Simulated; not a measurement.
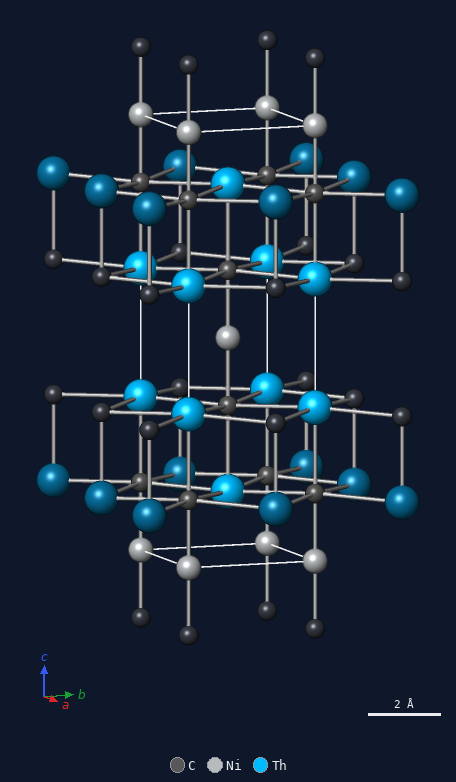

Figure 1. The starting structure (ball-and-stick view of the cell 2 times as large as that of the calculation, set on its symmetry axes, seen slightly off an axis; neighbours outside the cell are drawn fainter).

## Run report: Th2NiC2, geometry relaxation (part 1 of 2)

Th2NiC2 (I4/mmm, 5 atoms in the cell), computed with DFT PBE, scalar-relativistic, plane waves, PAW, spin-polarised.

The structure derives from a Materials Project entry. It belongs to a series of runs on one base structure; here: volume 17.514 Å³/atom.

## Log
```
basis.fft_grid_basis auto: the FFT boxes are laid along the combinations [[1, 0, 1], [0, 1, 1], [0, 0, 1]] of the cell's own vectors, 3.775, 3.775 and 6.699 Å long. The dense box has 27×27×45 points. Along the cell's own vectors, as sized, it would have 45×45×45, 2.78 times as many. Of the 16 symmetry operations that the crystal satisfies within crystal.symmetry.tolerance (time reversal apart; of a slab, those that keep its plane) the dense box along the cell's own vectors carries 16, and the one as laid loses 12 of those. basis.fft_grid_basis: typed keeps the cell's own vectors: state it where this run's energies or levels are differenced outside the engine with another run's, or held beside a run that keeps those vectors.
Th: projections on atomic orbitals take those of the free atom [Xe 4f14 5d10] 5f0 6s2 6p6 6d2 7s2, of charge +0.00 (hamiltonian.pseudopotentials.projection_atoms); the dataset's partial waves leave at most 9.8e-5 of an orbital's norm unspanned inside its sphere
Engine: dft, aarch64-unknown-linux-gnu
Pseudopotentials: kind: paw
Pseudopotential: C, paw, valence charge 4, recommended cutoff 420 eV (normal), C.paw
Pseudopotential: Ni, paw, valence charge 18, recommended cutoff 420 eV (normal), Ni.paw
Pseudopotential: Th, paw, valence charge 12, recommended cutoff 420 eV (normal), Th.paw
Functional definition: PBE
  parameter kappa = 0.804
  parameter beta = 0.06672455060314922
  exchange = pbe_x(kappa = kappa, mu = beta*pi^2/3)
  correlation = pbe_c(beta = beta)
Crystal: 5 atoms, lattice volume = 87.571 Å³
Basis set: ecut = 420 eV, 1697 PW (Γ), FFT grids on a1+a3, a2+a3, a3, exchange–correlation on 54×54×90 points (8 copies of the dense FFT grid, shifted against one another)
Bands: 31, of which v1, the nominal top of the filled ones, is band 25 counted from 1 (24 counted from 0)
Symmetry: 16 space group operations
Space group: I4/mmm (ITA 139), of the structure as read, at distance tolerance 4.4e-5 Å
Magnetic group: BNS 139.531 (UNI 1191), of the structure as read, at distance tolerance 4.4e-5 Å
k-points: 59 of 512
Non-local potential: C, projectors of the file, l = 0: 2, l = 1: 2, l = 2: 1
Non-local potential: Ni, projectors of the file, l = 0: 3, l = 1: 2, l = 2: 3, l = 3: 1
Non-local potential: Th, projectors of the file, l = 0: 3, l = 1: 2, l = 2: 2, l = 3: 3
PAW form: soft (Blöchl's): semilocal exchange-correlation on the pseudo side does not see the compensation charge
PAW one-centre angular grid: C, 110 points (default); XC on 64 Gauss nodes
PAW one-centre angular grid: Ni, 590 points (default); XC on 64 Gauss nodes
PAW one-centre angular grid: Th, 590 points (default); XC on 64 Gauss nodes
Initial density: superposition of atomic densities (chi_scale 0.1, normalization cell, long waves kept (reshape's long-wave potential 0.02 eV rms))
Starting moments: Σ|m| = 0.05 μB on 1 of 5 sites
Initial wavefunctions: pseudopotential atomic-orbital guess
Functional: x = pbe(κ = 0.804, μ = 0.2195149727645171), c = pbe(β = 0.06672455060314922)
SCF iter   1: F=—  HF=-32815.648669 eV  |F-HF|=—  |Δ(HF+E_count)|=         —  Δρ=8.74e-2 (↑8.62e-2 ↓8.74e-2)  dr2=3.11e1  dr2_m=8.12e-4  M=0.054 μB ∫|m|=0.073 μB  β_m=0.30  ethr=3.10e-3  ⟨swp⟩=5.4  Hψ=14366  notcnv=0
Mixer restart at iter 1: flushing history
preconditioner: auto → Kerker (q_TF=auto, 2.485 Å⁻¹)  [metal: Δε(μ)=0.007 eV  Ē_g=9.770 eV  σ=0.050 eV  W_gap=0.08  n_scr=24 (ndim 8)  ℏωp=24.5 eV  f_vac=0.000  D(μ)=4.20/eV (n_scr^D=32)]
spin=Collinear: Kerker preconditioning applied to the charge; magnetization (m = ρ↑ − ρ↓) channel mixes plain (no charge-response kernel on spin).
SCF iter   2: F=—  HF=-32809.883147 eV  |F-HF|=—  |Δ(HF+E_count)|=    5.77e0  Δρ=3.54e-2 (↑3.54e-2 ↓3.52e-2)  dr2=5.62e0  dr2_m=1.88e-4  M=0.046 μB ∫|m|=0.066 μB  β_m=0.28  ethr=3.10e-3  ⟨swp⟩=4.0  Hψ=10545  notcnv=0  defer=167
SCF iter   3: F=—  HF=-32810.220899 eV  |F-HF|=—  |Δ(HF+E_count)|=   3.38e-1  Δρ=1.65e-2 (↑1.64e-2 ↓1.65e-2)  dr2=2.70e0  dr2_m=1.34e-4  M=0.040 μB ∫|m|=0.064 μB  β_m=0.45  ethr=3.10e-3  ⟨swp⟩=3.0  Hψ=8216  notcnv=0  defer=166
SCF iter   4: F=—  HF=-32810.480038 eV  |F-HF|=—  |Δ(HF+E_count)|=   2.59e-1  Δρ=1.49e-2 (↑1.36e-2 ↓1.49e-2)  dr2=8.34e-1  dr2_m=4.76e-4  M=0.025 μB ∫|m|=0.049 μB  β_m=0.69  ethr=3.10e-3  ⟨swp⟩=2.9  Hψ=5626  notcnv=0  defer=166
SCF iter   5: F=—  HF=-32810.862641 eV  |F-HF|=—  |Δ(HF+E_count)|=   3.83e-1  Δρ=5.71e-3 (↑4.63e-3 ↓5.71e-3)  dr2=1.08e-1  dr2_m=2.88e-4  M=0.006 μB ∫|m|=0.024 μB  β_m=0.73  ethr=1.67e-3  ⟨swp⟩=3.1  Hψ=6802  notcnv=0  defer=171
SCF iter   6: F=—  HF=-32810.850124 eV  |F-HF|=—  |Δ(HF+E_count)|=         —  Δρ=4.13e-3 (↑4.13e-3 ↓3.34e-3)  dr2=3.25e-2  dr2_m=1.44e-4  M=0.001 μB ∫|m|=0.010 μB  β_m=0.73  ethr=2.16e-4  ⟨swp⟩=3.2  Hψ=5939  notcnv=0  defer=165
Mixer restart at iter 6: flushing history
SCF iter   7: F=—  HF=-32810.868132 eV  |F-HF|=—  |Δ(HF+E_count)|=   1.80e-2  Δρ=5.44e-3 (↑4.99e-3 ↓5.44e-3)  dr2=6.00e-2  dr2_m=4.20e-5  M=0.001 μB ∫|m|=0.006 μB  β_m=0.40  ethr=6.51e-5  ⟨swp⟩=3.0  Hψ=8105  notcnv=0  defer=162
SCF iter   8: F=—  HF=-32810.856601 eV  |F-HF|=—  |Δ(HF+E_count)|=   1.15e-2  Δρ=4.66e-4 (↑3.69e-4 ↓4.66e-4)  dr2=1.15e-3  dr2_m=2.50e-5  M=0.001 μB ∫|m|=0.007 μB  β_m=0.64  ethr=6.51e-5  ⟨swp⟩=2.6  Hψ=6676  notcnv=0  defer=160
SCF iter   9: F=—  HF=-32810.856587 eV  |F-HF|=—  |Δ(HF+E_count)|=   1.46e-5  Δρ=2.48e-4 (↑1.41e-4 ↓2.48e-4)  dr2=2.39e-4  dr2_m=7.82e-6  M=0.000 μB ∫|m|=0.003 μB  β_m=0.82  ethr=2.29e-6  ⟨swp⟩=2.0  Hψ=4939  notcnv=0  defer=160
SCF iter  10: F=—  HF=-32810.856576 eV  |F-HF|=—  |Δ(HF+E_count)|=   1.08e-5  Δρ=2.37e-4 (↑2.23e-4 ↓2.37e-4)  dr2=1.45e-4  dr2_m=7.47e-8  M=0.000 μB ∫|m|=0.001 μB  β_m=0.88  ethr=4.78e-7  ⟨swp⟩=2.0  Hψ=4994  notcnv=0  defer=160
SCF iter  11: F=—  HF=-32810.856585 eV  |F-HF|=—  |Δ(HF+E_count)|=   8.92e-6  Δρ=4.43e-5 (↑3.93e-5 ↓4.43e-5)  dr2=1.01e-5  dr2_m=9.60e-9  M=0.000 μB ∫|m|=0.000 μB  β_m=0.87  ethr=2.91e-7  ⟨swp⟩=2.0  Hψ=4991  notcnv=0  defer=160
SCF iter  12: F=—  HF=-32810.856612 eV  |F-HF|=—  |Δ(HF+E_count)|=   2.72e-5  Δρ=8.98e-6 (↑8.98e-6 ↓6.60e-6)  dr2=2.73e-7  dr2_m=4.01e-9  M=0.000 μB ∫|m|=0.000 μB  β_m=0.85  ethr=2.02e-8  ⟨swp⟩=2.0  Hψ=5023  notcnv=0  defer=160
SCF iter  13: F=—  HF=-32810.856612 eV  |F-HF|=—  |Δ(HF+E_count)|=   8.01e-8  Δρ=4.39e-6 (↑3.33e-6 ↓4.39e-6)  dr2=5.13e-8  dr2_m=4.09e-10  M=0.000 μB ∫|m|=0.000 μB  β_m=0.93  ethr=5.46e-10  ⟨swp⟩=2.0  Hψ=5512  notcnv=0  defer=160
SCF iter  14: F=-32810.856612 eV  HF=-32810.856612 eV  |F-HF|=9.00e-9  |Δ(HF+E_count)|=  5.09e-11  Δρ=1.88e-6 (↑1.88e-6 ↓1.59e-6)  dr2=1.00e-8  dr2_m=1.81e-11  M=-0.000 μB ∫|m|=0.000 μB  ethr=1.03e-10  ⟨swp⟩=10.1  Hψ=15819  notcnv=0
WARN: the starting moments were not kept: the SCF closed with an absolute magnetisation of 4.6e-6 μB, where they sum to 0.05 μB in size (1 site). That is at most 0.1 of that sum. Measured as dr2_m measures the in/out step, that magnetisation stands 1.5e-11 eV from none, at or under the dr2_threshold of 1.0e-7 eV: it is no larger than a step whose dr2_m would equal this threshold. The system may hold no moment; this SCF shows only that its start led to no more than that. To try another start: raise the starting moments (crystal.atoms[].spin, magnetization.per_species, magnetization.initial_magnetization, or on a non-collinear deck that types none of these the spinor_matrix: blocks that start its atoms; where the total moment is fixed, keep their sum and leave initial_magnetization as it is; typed ones take the place of any that the run laid by itself, positive ones on a crystal's lanthanoids without a Hubbard term where scf.initial_density.shell_occupations: [] is typed) or, if the notice of its spin-set hold's release reads "site moments contracting" or "site moments show no strong build", lengthen the hold (scf.mixing.spin_hold: { on: { confirm: 4 } }). Each may lead to a state that holds a moment. A second SCF, from the converged charge density, with the starting moments and any scf.initial_density.shell_occupations laid on it anew, would have followed, and was not run: the deck does not ask for one (magnetization.retry_lost_moments is false, the default). To let it run, set magnetization.retry_lost_moments: true and run the deck again, where that key's refused combinations let it; where memory then withholds it, that run's warning says so.
SCF 1 converged in 14 iterations: F = -32810.856612 eV  dr2 = 1.00e-8
  greatest PAW one-centre occupation: 1.000 electrons in one spin orbital (limit 2), on the Ni atom at site 2 (counted from 0), in its partial waves of l = 1
relax step   1: F+E_penalty+E_count = -32810.85661189 eV  Δ(F+E_penalty+E_count) = +0.000e0 eV  max|allowed force component| = 3.183e-1 eV/Å  Δτ_max = 0.0000 Å  P = +0.466 GPa  Ω = 87.571 Å³  fix = [volume]  reactions: volume +0.466 GPa  (14 SCF iters, dr2 threshold 1.00e-7 eV, accepted)
Basis set: ecut = 420 eV, 1713 PW (Γ), FFT grids on a1+a3, a2+a3, a3, exchange–correlation on 54×54×90 points (8 copies of the dense FFT grid, shifted against one another)
Initial density: handed on by an earlier stage of this run
Starting moments: Σ|m| = 0.05 μB on 1 of 5 sites; this step starts from the density that it was given
Initial wavefunctions: those handed on with the density
SCF iter   1: F=—  HF=-32810.816963 eV  |F-HF|=—  |Δ(HF+E_count)|=         —  Δρ=1.39e-2 (↑1.39e-2 ↓1.39e-2)  dr2=2.38e0  dr2_m=1.51e-6  M=0.000 μB ∫|m|=0.000 μB  β_m=0.30  ethr=3.10e-3  ⟨swp⟩=13.6  Hψ=20891  notcnv=0
preconditioner: auto → Kerker (q_TF=auto, 2.485 Å⁻¹)  [metal: Δε(μ)=0.017 eV  Ē_g=9.106 eV  σ=0.050 eV  W_gap=0.19  n_scr=24 (ndim 8)  ℏωp=24.5 eV  f_vac=0.000  D(μ)=1.82/eV (n_scr^D=10)]
spin=Collinear: Kerker preconditioning applied to the charge; magnetization (m = ρ↑ − ρ↓) channel mixes plain (no charge-response kernel on spin).
SCF iter   2: F=—  HF=-32810.604567 eV  |F-HF|=—  |Δ(HF+E_count)|=   2.12e-1  Δρ=8.28e-3 (↑8.27e-3 ↓8.28e-3)  dr2=1.03e0  dr2_m=7.68e-7  M=0.000 μB ∫|m|=0.000 μB  β_m=0.51  ethr=3.10e-3  ⟨swp⟩=1.6  Hψ=4688  notcnv=0
SCF iter   3: F=—  HF=-32810.440693 eV  |F-HF|=—  |Δ(HF+E_count)|=   1.64e-1  Δρ=2.40e-3 (↑2.40e-3 ↓2.40e-3)  dr2=9.97e-2  dr2_m=3.78e-8  M=0.000 μB ∫|m|=0.000 μB  β_m=0.64  ethr=2.07e-3  ⟨swp⟩=2.3  Hψ=4816  notcnv=0  defer=142
SCF iter   4: F=—  HF=-32810.421647 eV  |F-HF|=—  |Δ(HF+E_count)|=   1.90e-2  Δρ=1.51e-3 (↑1.51e-3 ↓1.51e-3)  dr2=7.94e-3  dr2_m=2.83e-9  M=0.000 μB ∫|m|=0.000 μB  β_m=0.61  ethr=1.99e-4  ⟨swp⟩=2.8  Hψ=6438  notcnv=0  defer=162
SCF iter   5: F=—  HF=-32810.418605 eV  |F-HF|=—  |Δ(HF+E_count)|=   3.04e-3  Δρ=1.15e-3 (↑1.15e-3 ↓1.15e-3)  dr2=2.82e-3  dr2_m=1.88e-9  M=0.000 μB ∫|m|=0.000 μB  β_m=0.54  ethr=1.59e-5  ⟨swp⟩=2.2  Hψ=7144  notcnv=0  defer=162
SCF iter   6: F=—  HF=-32810.419565 eV  |F-HF|=—  |Δ(HF+E_count)|=   9.60e-4  Δρ=7.09e-4 (↑7.09e-4 ↓7.09e-4)  dr2=1.23e-3  dr2_m=3.43e-10  M=0.000 μB ∫|m|=0.000 μB  β_m=0.77  ethr=5.64e-6  ⟨swp⟩=2.0  Hψ=4906  notcnv=0  defer=162
SCF iter   7: F=—  HF=-32810.420506 eV  |F-HF|=—  |Δ(HF+E_count)|=   9.41e-4  Δρ=3.01e-4 (↑3.01e-4 ↓3.01e-4)  dr2=2.84e-4  dr2_m=8.12e-12  M=0.000 μB ∫|m|=0.000 μB  β_m=0.84  ethr=2.47e-6  ⟨swp⟩=2.0  Hψ=4906  notcnv=0  defer=162
SCF iter   8: F=—  HF=-32810.420617 eV  |F-HF|=—  |Δ(HF+E_count)|=   1.11e-4  Δρ=4.28e-5 (↑4.28e-5 ↓4.28e-5)  dr2=5.23e-6  dr2_m=2.12e-13  M=0.000 μB ∫|m|=0.000 μB  β_m=0.92  ethr=5.68e-7  ⟨swp⟩=2.0  Hψ=5130  notcnv=0  defer=162
SCF iter   9: F=—  HF=-32810.420615 eV  |F-HF|=—  |Δ(HF+E_count)|=   1.52e-6  Δρ=2.74e-5 (↑2.74e-5 ↓2.74e-5)  dr2=1.64e-6  dr2_m=1.03e-14  M=0.000 μB ∫|m|=0.000 μB  β_m=0.96  ethr=1.05e-8  ⟨swp⟩=2.0  Hψ=6590  notcnv=0  defer=162
SCF iter  10: F=—  HF=-32810.420617 eV  |F-HF|=—  |Δ(HF+E_count)|=   1.73e-6  Δρ=7.37e-6 (↑7.37e-6 ↓7.37e-6)  dr2=1.81e-7  dr2_m=1.84e-15  M=0.000 μB ∫|m|=0.000 μB  β_m=0.98  ethr=3.28e-9  ⟨swp⟩=2.0  Hψ=4920  notcnv=0  defer=162
SCF iter  11: F=—  HF=-32810.420617 eV  |F-HF|=—  |Δ(HF+E_count)|=   3.63e-7  Δρ=3.68e-6 (↑3.67e-6 ↓3.68e-6)  dr2=4.36e-8  dr2_m=1.69e-14  M=-0.000 μB ∫|m|=0.000 μB  β_m=0.99  ethr=3.62e-10  ⟨swp⟩=2.0  Hψ=5064  notcnv=0  defer=162
SCF iter  12: F=-32810.420617 eV  HF=-32810.420617 eV  |F-HF|=1.22e-9  |Δ(HF+E_count)|=   4.15e-8  Δρ=6.07e-7 (↑6.04e-7 ↓6.07e-7)  dr2=1.50e-9  dr2_m=7.33e-15  M=-0.000 μB ∫|m|=0.000 μB  ethr=8.72e-11  ⟨swp⟩=9.1  Hψ=16702  notcnv=0
the starting moments were not kept: the SCF closed with an absolute magnetisation of 9.6e-8 μB, where they sum to 0.05 μB in size (1 site). That is at most 0.1 of that sum. Measured as dr2_m measures the in/out step, that magnetisation stands 6.3e-15 eV from none, at or under the dr2_threshold of 5.0e-7 eV: it is no larger than a step whose dr2_m would equal this threshold.
SCF 2 converged in 12 iterations: F = -32810.420617 eV  dr2 = 1.50e-9
relax step   2: F+E_penalty+E_count = -32810.42061722 eV  Δ(F+E_penalty+E_count) = +4.360e-1 eV  max|allowed force component| = 2.747e0 eV/Å  Δτ_max = 0.1659 Å  P = -3.545 GPa  Ω = 87.571 Å³  energy of the carried Pulay correction = +2.527e-17 eV  fix = [volume]  (12 SCF iters, dr2 threshold 5.00e-7 eV, rejected (line search))
Basis set: ecut = 420 eV, 1689 PW (Γ), FFT grids on a1+a3, a2+a3, a3, exchange–correlation on 54×54×90 points (8 copies of the dense FFT grid, shifted against one another)
iter 1 solved again at ethr=2.80e-3 eV; its pass at ethr=3.10e-3 eV (dr2=1.40e0 eV) is discarded
SCF iter   1: F=—  HF=-32811.140264 eV  |F-HF|=—  |Δ(HF+E_count)|=         —  Δρ=1.06e-2 (↑1.06e-2 ↓1.06e-2)  dr2=1.42e0  dr2_m=1.36e-6  M=-0.000 μB ∫|m|=0.000 μB  β_m=0.30  ethr=2.80e-3  ⟨swp⟩=1.0  Hψ=24413  notcnv=0
preconditioner: auto → Kerker (q_TF=auto, 2.485 Å⁻¹)  [metal: Δε(μ)=0.024 eV  Ē_g=9.340 eV  σ=0.050 eV  W_gap=0.25  n_scr=24 (ndim 8)  ℏωp=24.5 eV  f_vac=0.000  D(μ)=1.94/eV (n_scr^D=10)]
spin=Collinear: Kerker preconditioning applied to the charge; magnetization (m = ρ↑ − ρ↓) channel mixes plain (no charge-response kernel on spin).
SCF iter   2: F=—  HF=-32811.019661 eV  |F-HF|=—  |Δ(HF+E_count)|=   1.21e-1  Δρ=7.03e-3 (↑7.02e-3 ↓7.03e-3)  dr2=7.72e-1  dr2_m=7.04e-7  M=-0.000 μB ∫|m|=0.000 μB  β_m=0.60  ethr=2.80e-3  ⟨swp⟩=1.0  Hψ=3658  notcnv=0
SCF iter   3: F=—  HF=-32810.876908 eV  |F-HF|=—  |Δ(HF+E_count)|=   1.43e-1  Δρ=2.76e-3 (↑2.76e-3 ↓2.76e-3)  dr2=9.83e-2  dr2_m=6.50e-9  M=-0.000 μB ∫|m|=0.000 μB  β_m=0.63  ethr=1.54e-3  ⟨swp⟩=2.6  Hψ=5838  notcnv=0
SCF iter   4: F=—  HF=-32810.861042 eV  |F-HF|=—  |Δ(HF+E_count)|=   1.59e-2  Δρ=5.77e-3 (↑5.77e-3 ↓5.77e-3)  dr2=7.78e-2  dr2_m=8.64e-9  M=-0.000 μB ∫|m|=0.000 μB  β_m=0.44  ethr=1.97e-4  ⟨swp⟩=3.0  Hψ=6690  notcnv=0  defer=148
SCF iter   5: F=—  HF=-32810.859768 eV  |F-HF|=—  |Δ(HF+E_count)|=   1.27e-3  Δρ=9.18e-4 (↑9.16e-4 ↓9.18e-4)  dr2=2.14e-3  dr2_m=1.36e-8  M=-0.000 μB ∫|m|=0.000 μB  β_m=0.72  ethr=1.56e-4  ⟨swp⟩=2.5  Hψ=5546  notcnv=0  defer=160
SCF iter   6: F=—  HF=-32810.861901 eV  |F-HF|=—  |Δ(HF+E_count)|=   2.13e-3  Δρ=5.03e-4 (↑5.03e-4 ↓5.03e-4)  dr2=9.74e-4  dr2_m=7.02e-11  M=-0.000 μB ∫|m|=0.000 μB  β_m=0.78  ethr=4.27e-6  ⟨swp⟩=2.4  Hψ=6364  notcnv=0  defer=164
SCF iter   7: F=—  HF=-32810.861767 eV  |F-HF|=—  |Δ(HF+E_count)|=   1.34e-4  Δρ=2.32e-4 (↑2.32e-4 ↓2.32e-4)  dr2=1.14e-4  dr2_m=1.85e-13  M=-0.000 μB ∫|m|=0.000 μB  β_m=0.89  ethr=1.95e-6  ⟨swp⟩=2.0  Hψ=4952  notcnv=0  defer=164
SCF iter   8: F=—  HF=-32810.861815 eV  |F-HF|=—  |Δ(HF+E_count)|=   4.84e-5  Δρ=1.32e-4 (↑1.32e-4 ↓1.32e-4)  dr2=4.93e-5  dr2_m=1.90e-13  M=-0.000 μB ∫|m|=0.000 μB  β_m=0.94  ethr=2.27e-7  ⟨swp⟩=2.0  Hψ=4644  notcnv=0  defer=164
SCF iter   9: F=—  HF=-32810.861816 eV  |F-HF|=—  |Δ(HF+E_count)|=   6.42e-7  Δρ=7.15e-6 (↑7.15e-6 ↓7.15e-6)  dr2=1.83e-7  dr2_m=6.47e-15  M=0.000 μB ∫|m|=0.000 μB  β_m=0.97  ethr=9.87e-8  ⟨swp⟩=2.0  Hψ=4872  notcnv=0  defer=164
SCF iter  10: F=—  HF=-32810.861816 eV  |F-HF|=—  |Δ(HF+E_count)|=   2.35e-8  Δρ=4.63e-6 (↑4.63e-6 ↓4.63e-6)  dr2=6.22e-8  dr2_m=5.18e-15  M=0.000 μB ∫|m|=0.000 μB  β_m=0.96  ethr=3.66e-10  ⟨swp⟩=2.1  Hψ=6557  notcnv=0  defer=164
SCF iter  11: F=—  HF=-32810.861816 eV  |F-HF|=—  |Δ(HF+E_count)|=   6.84e-9  Δρ=1.45e-6 (↑1.45e-6 ↓1.45e-6)  dr2=6.44e-9  dr2_m=9.62e-16  M=-0.000 μB ∫|m|=0.000 μB  β_m=0.98  ethr=1.24e-10  ⟨swp⟩=2.0  Hψ=4851  notcnv=0  defer=164
SCF iter  12: F=—  HF=-32810.861816 eV  |F-HF|=—  |Δ(HF+E_count)|=  7.64e-10  Δρ=1.51e-7 (↑1.50e-7 ↓1.51e-7)  dr2=5.80e-11  dr2_m=3.98e-16  M=0.000 μB ∫|m|=0.000 μB  β_m=0.99  ethr=1.29e-11  ⟨swp⟩=2.0  Hψ=4903  notcnv=0  defer=164
SCF iter  13: F=-32810.861816 eV  HF=-32810.861816 eV  |F-HF|=1.24e-10  |Δ(HF+E_count)|=  2.18e-11  Δρ=2.02e-7 (↑2.02e-7 ↓2.02e-7)  dr2=1.26e-10  dr2_m=4.79e-17  M=0.000 μB ∫|m|=0.000 μB  ethr=1.00e-12  ⟨swp⟩=8.0  Hψ=14425  notcnv=0
the starting moments were not kept: the SCF closed with an absolute magnetisation of 1.1e-8 μB, where they sum to 0.05 μB in size (1 site). That is at most 0.1 of that sum. Measured as dr2_m measures the in/out step, that magnetisation stands 4.7e-17 eV from none, at or under the dr2_threshold of 3.2e-9 eV: it is no larger than a step whose dr2_m would equal this threshold.
SCF 3 converged in 13 iterations: F = -32810.861816 eV  dr2 = 1.26e-10
```

The PBE fixed-volume relaxation behind this (5 atoms in its input) took 24 s of wall time on 8 threads of Arm Neoverse V1, with a peak memory of 0.73 GiB. The command was `dft run input.yaml --threads 8 --pin off --max-ram 12288MiB --backend cpu --events-out ev --progress --plain --runs-dir out`. The host was shared with other jobs. The program was a development build.
